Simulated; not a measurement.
**PHS (singlet): wave-function methods side by side at distance P1–S2 = 2.154 Å, cc-pVDZ**

Aim: climb from Hartree-Fock through coupled cluster and multireference methods for PHS (singlet) at one geometry and basis, and see what each rung misses.

Computed with an electronic-structure code, Gaussian basis. Level: cc-pVDZ, core rule «outside noble gas», up to 10 orbitals frozen.

To be run: UHF; CCSD(T) on RHF; CCSD(T) on UHF; BCCD(T) on RHF; CISD; CCSDT(Q) on RHF; CCSDT(Q) on UHF; CASSCF and MRCISD+Q, 2 electrons in 2 orbitals; CASSCF and NEVPT2, 2 electrons in 2 orbitals; CASSCF and MRCISD+Q, 12 electrons in 9 orbitals; CASSCF and NEVPT2, 12 electrons in 9 orbitals.

30 further runs of the same task are left out: 2 for a mislabelled method, 2 for a known fault of the program, 22 that didn't finish, 4 set aside as unsound or not needed.

## Step 1: The geometry

The geometry derives from a PBE0/def2-TZVP stationary point (not a proven minimum). One bond is set to the value named and the two fragments are kept rigid.

3 atoms, charge 0, spin multiplicity 1.

Atoms are counted from 1 here; the program's logs count them from 0.

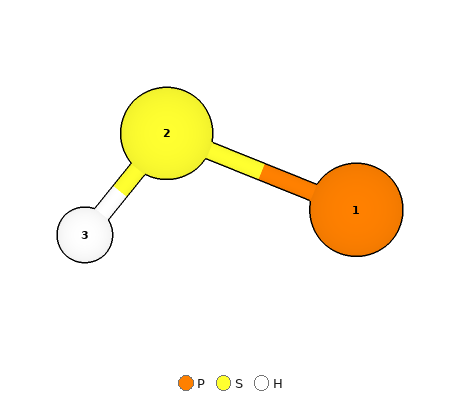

The geometry (phosphorus orange, sulfur yellow, hydrogen white); atoms are numbered from 1 in the order of the file.

In the tables R marks a restricted determinant and U an unrestricted one; 'pair' is the active space of 2 electrons in 2 orbitals; 'valence' is the active space of 12 electrons in 9 orbitals; energies count from the table's Hartree-Fock row.

## Step 2: UHF

File in.yaml:

```yaml
crystal:
  periodic: [false, false, false]
  atoms:
    - {symbol: P, position_ang: [0.000000, 0.043399, 1.117930]}
    - {symbol: S, position_ang: [0.000000, -0.079900, -1.032538]}
    - {symbol: H, position_ang: [0.000000, 1.208188, -1.506193]}
basis:
  gaussian: {orbitals: cc-pVDZ}
magnetization: {spin_polarized: true, initial_magnetization: 0}
hamiltonian: {xc: hf}
output: {orbitals: {seedname: orbitals}}
```

Command:

```sh
$ dft run in.yaml --threads 1 --pin off --events-out ev --progress --plain --max-ram 2393MiB
```

Log:

```text
Functional definition: HF
  name "HF"
  cite "Fock, Z. Phys. 61, 126 (1930) doi:10.1007/BF01340294"
  parent pbe
  exchange = exact_x
  correlation = 0
432 factors; integrals over basis functions are off by at most 1.4e-3 eV
mean field evaluation 1: about -20102.9795 eV, gradient 6.6e0 eV
mean field evaluation 2: about -20102.9976 eV, gradient 6.7e0 eV
mean field evaluation 4: about -20103.5004 eV, gradient 7.3e-1 eV
mean field evaluation 8: about -20103.5141 eV, gradient 4.6e-3 eV
mean field evaluation 16: about -20104.3969 eV, gradient 2.0e-3 eV
mean field evaluation 32: about -20103.5141 eV, gradient 1.7e-6 eV
mean field evaluation 64: about -20102.7188 eV, gradient 1.2e1 eV
mean field evaluation 96: about -20104.3563 eV, gradient 4.7e-1 eV
mean field -20104.39686603 eV, -738.8229575769 hartree, gradient 9.9e-6 eV, S^2 0.983776; 5 other end points of the search recorded, 0 dependent functions left out
reference -20104.39686603 eV, -738.8229575769 hartree; 16, 16 occupied and 25, 25 virtual orbitals, 432 factors
Total energy: -20104.39686603 eV, -738.8229575769 hartree
```

It took 0.66 s on 1 thread of Intel Xeon 6975P-C, shared host.

From the report: ⟨S²⟩ of the determinant 0.984 (pure singlet: 0.00). The determinant is far from a pure spin state, so its energy mixes those of several spin states (harmless only where they are near-degenerate, as at dissociation).

The unrestricted solution breaks the spin symmetry, so the restricted determinant is unstable here.

## Step 3: CCSD(T) on RHF

Changes to in.yaml since step 2:

```diff
@@ -8,4 +8,3 @@
   gaussian: {orbitals: cc-pVDZ}
-magnetization: {spin_polarized: true, initial_magnetization: 0}
-hamiltonian: {xc: hf}
-output: {orbitals: {seedname: orbitals}}
+magnetization: {spin_polarized: false}
+correlation: {method: ccsd_t, electrons: outside_noble_gas}
```

Same command.

Log (excerpt; [...] marks lines left out):

```text
Functional definition: HF
  name "HF"
  cite "Fock, Z. Phys. 61, 126 (1930) doi:10.1007/BF01340294"
  parent pbe
[...]
432 factors; integrals over basis functions are off by at most 1.4e-3 eV
[...]
mean field -20103.51414607 eV, -738.7905182169 hartree, gradient 1.9e-6 eV, S^2 0.000000; 3 other end points of the search recorded, 0 dependent functions left out; unrestricted orbitals would lower it
determinant -20103.51414607 eV, -738.7905182169 hartree, with singles and doubles -20110.78688358 eV, -739.0577863907 hartree
determinant -20102.28661121 eV, -738.7454071426 hartree, with singles and doubles -20109.46929717 eV, -739.0093659830 hartree
10 core orbitals not correlated: weight in the atoms' cores, before any rotation towards them, 1.000 or more for the frozen orbitals, at most 0.000 for the correlated occupied ones
reference -20103.51414607 eV, -738.7905182169 hartree; 6, 6 occupied and 25, 25 virtual orbitals, 432 factors
second order -6.30156791 eV of doubles, -0.00000000 eV of singles
cycle   1  -7.27321333 eV  change   -4.8e-4 eV  update   2.2e-3
[...]
cycle   9  -7.27474185 eV  change   -7.7e-7 eV  update   6.1e-6
perturbative correction -0.29301559 eV, -0.0107681243 hartree
Total energy: -20111.08190351 eV, -739.0686281731 hartree
```

Run time: 0.45 s. Hardware: 1 thread of Intel Xeon 6975P-C, shared host.

From the report: correlation -7.5678 eV; T1 0.029; largest double amplitude 0.12.

## Step 4: CCSD(T) on UHF

Changes to in.yaml since step 3:

```diff
@@ -8,3 +8,3 @@
   gaussian: {orbitals: cc-pVDZ}
-magnetization: {spin_polarized: false}
+magnetization: {spin_polarized: true, initial_magnetization: 0}
 correlation: {method: ccsd_t, electrons: outside_noble_gas}
```

Launched as before.

Log (excerpt; [...] marks lines left out):

```text
Functional definition: HF
  name "HF"
  cite "Fock, Z. Phys. 61, 126 (1930) doi:10.1007/BF01340294"
  parent pbe
[...]
432 factors; integrals over basis functions are off by at most 1.4e-3 eV
[...]
mean field -20104.39686603 eV, -738.8229575769 hartree, gradient 1.9e-6 eV, S^2 0.983776; 12 other end points of the search recorded, 0 dependent functions left out
determinant -20104.39686603 eV, -738.8229575769 hartree, with singles and doubles -20111.11016007 eV, -739.0696665825 hartree
determinant -20104.35148901 eV, -738.8212900023 hartree, with singles and doubles -20111.02212874 eV, -739.0664314907 hartree
determinant -20104.39686603 eV, -738.8229575769 hartree, with singles and doubles -20111.11786094 eV, -739.0699495843 hartree
determinant -20104.35148901 eV, -738.8212900023 hartree, with singles and doubles -20111.04298002 eV, -739.0671977612 hartree
determinant -20103.51414607 eV, -738.7905182169 hartree, with singles and doubles -20110.78716469 eV, -739.0577967211 hartree
determinant -20102.28661121 eV, -738.7454071426 hartree, with singles and doubles -20109.46585297 eV, -739.0092394111 hartree
10 core orbitals not correlated: weight in the atoms' cores, before any rotation towards them, 1.000 or more for the frozen orbitals, at most 0.000 for the correlated occupied ones
reference -20104.39686603 eV, -738.8229575769 hartree; 6, 6 occupied and 25, 25 virtual orbitals, 432 factors
second order -5.69364328 eV of doubles, -0.00000000 eV of singles
cycle   1  -6.72099578 eV  change   -8.7e-7 eV  update   7.5e-6
perturbative correction -0.25872277 eV, -0.0095078864 hartree
WARN: the results are in doubt because among natural orbitals full CI differs from the method by +0.257 eV
Total energy: -20111.37658458 eV, -739.0794575025 hartree
In doubt: among natural orbitals full CI differs from the method by +0.257 eV
```

Wall time 3 s (1 thread of Intel Xeon 6975P-C, shared host).

From the report: ⟨S²⟩ of the determinant 0.984 (pure singlet: 0.00); correlation -6.9797 eV; T1 0.033; largest double amplitude 0.11. The determinant is far from a pure spin state, so its energy mixes those of several spin states (harmless only where they are near-degenerate, as at dissociation). The program marks this result as in doubt; its last lines say why.

## Step 5: BCCD(T) on RHF

Changes to in.yaml since step 4:

```diff
@@ -8,3 +8,3 @@
   gaussian: {orbitals: cc-pVDZ}
-magnetization: {spin_polarized: true, initial_magnetization: 0}
-correlation: {method: ccsd_t, electrons: outside_noble_gas}
+magnetization: {spin_polarized: false}
+correlation: {method: bccd_t, electrons: outside_noble_gas}
```

The command is unchanged.

Log (excerpt; [...] marks lines left out):

```text
Functional definition: HF
  name "HF"
  cite "Fock, Z. Phys. 61, 126 (1930) doi:10.1007/BF01340294"
  parent pbe
[...]
432 factors; integrals over basis functions are off by at most 1.4e-3 eV
[...]
mean field -20103.51414607 eV, -738.7905182169 hartree, gradient 1.9e-6 eV, S^2 0.000000; 3 other end points of the search recorded, 0 dependent functions left out; unrestricted orbitals would lower it
determinant -20103.51414607 eV, -738.7905182169 hartree, with singles and doubles -20110.78688358 eV, -739.0577863907 hartree
determinant -20102.28661121 eV, -738.7454071426 hartree, with singles and doubles -20109.46929717 eV, -739.0093659830 hartree
10 core orbitals not correlated: weight in the atoms' cores, before any rotation towards them, 1.000 or more for the frozen orbitals, at most 0.000 for the correlated occupied ones
reference -20103.51414607 eV, -738.7905182169 hartree; 6, 6 occupied and 25, 25 virtual orbitals, 432 factors
second order -6.30156791 eV of doubles, -0.00000000 eV of singles
cycle   1  -7.24345294 eV  change    2.9e-2 eV  update   1.9e-2
[...]
cycle  10  -7.24538699 eV  change   -8.3e-6 eV  update   1.4e-5
perturbative correction -0.32316951 eV, -0.0118762606 hartree
Total energy: -20111.08270258 eV, -739.0686575384 hartree
```

Run time: 0.54 s. Hardware: 1 thread of Intel Xeon 6975P-C, shared host.

From the report: correlation -7.5686 eV; largest double amplitude 0.12.

## Step 6: CISD

Changes to in.yaml since step 5:

```diff
@@ -8,3 +8,2 @@
   gaussian: {orbitals: cc-pVDZ}
-magnetization: {spin_polarized: false}
-correlation: {method: bccd_t, electrons: outside_noble_gas}
+correlation: {active_space: {ras: {orbitals: [6, 0, 25], electrons: 12, max_holes: 2, max_particles: 2}, fixed_orbitals: true}}
```

Launched as before.

Log:

```text
Functional definition: HF
  name "HF"
  cite "Fock, Z. Phys. 61, 126 (1930) doi:10.1007/BF01340294"
  parent pbe
  exchange = exact_x
  correlation = 0
432 factors; integrals over basis functions are off by at most 1.4e-3 eV
mean field evaluation 1: about -20102.9939 eV, gradient 9.4e0 eV
mean field evaluation 2: about -20102.9974 eV, gradient 9.4e0 eV
mean field evaluation 4: about -20103.5010 eV, gradient 1.0e0 eV
mean field evaluation 8: about -20103.5141 eV, gradient 1.0e-3 eV
mean field evaluation 16: about -20103.5116 eV, gradient 4.2e-1 eV
mean field -20103.51414607 eV, -738.7905182169 hartree, gradient 1.9e-6 eV, S^2 0.000000; 2 other end points of the search recorded, 0 dependent functions left out
reference -20103.51414607 eV, -738.7905182169 hartree; 16, 16 occupied and 25, 25 virtual orbitals, 432 factors
state -20110.07340244 eV, -739.0315664424 hartree
Total energy: -20110.07340244 eV, -739.0315664424 hartree
```

Wall time 0.51 s (1 thread of Intel Xeon 6975P-C, shared host).

From the report: 16,725 determinants.

## Step 7: CCSDT(Q) on RHF

Changes to in.yaml since step 6:

```diff
@@ -8,2 +8,3 @@
   gaussian: {orbitals: cc-pVDZ}
-correlation: {active_space: {ras: {orbitals: [6, 0, 25], electrons: 12, max_holes: 2, max_particles: 2}, fixed_orbitals: true}}
+magnetization: {spin_polarized: false}
+correlation: {method: ccsdt_q, electrons: outside_noble_gas}
```

The command is unchanged.

Log (excerpt; [...] marks lines left out):

```text
Functional definition: HF
  name "HF"
  cite "Fock, Z. Phys. 61, 126 (1930) doi:10.1007/BF01340294"
  parent pbe
[...]
776 factors; integrals over basis functions are off by at most 2.1e-7 eV
[...]
mean field -20103.51421527 eV, -738.7905207600 hartree, gradient 2.2e-6 eV, S^2 0.000000; 3 other end points of the search recorded, 0 dependent functions left out; unrestricted orbitals would lower it
determinant -20103.51421527 eV, -738.7905207600 hartree, with singles and doubles -20110.78697517 eV, -739.0577897563 hartree
determinant -20102.28667010 eV, -738.7454093067 hartree, with singles and doubles -20109.46938941 eV, -739.0093693730 hartree
10 core orbitals not correlated: weight in the atoms' cores, before any rotation towards them, 1.000 or more for the frozen orbitals, at most 0.000 for the correlated occupied ones
reference -20103.51421527 eV, -738.7905207600 hartree; 6, 6 occupied and 25, 25 virtual orbitals, 776 factors
second order -6.30161365 eV of doubles, -0.00000000 eV of singles
cycle   1  -6.89249901 eV  change   -5.9e-1 eV  update   1.1e-1
[...]
cycle  23  -7.61135268 eV  change   -7.6e-7 eV  update   5.0e-7
perturbative correction -0.03289875 eV, -0.0012090069 hartree
Total energy: -20111.15846670 eV, -739.0714418185 hartree
```

Wall time 2.5 s (1 thread of Intel Xeon 6975P-C, shared host).

From the report: correlation -7.6443 eV; T1 0.032; largest double amplitude 0.19.

(Part 1 of 2 ends here.)
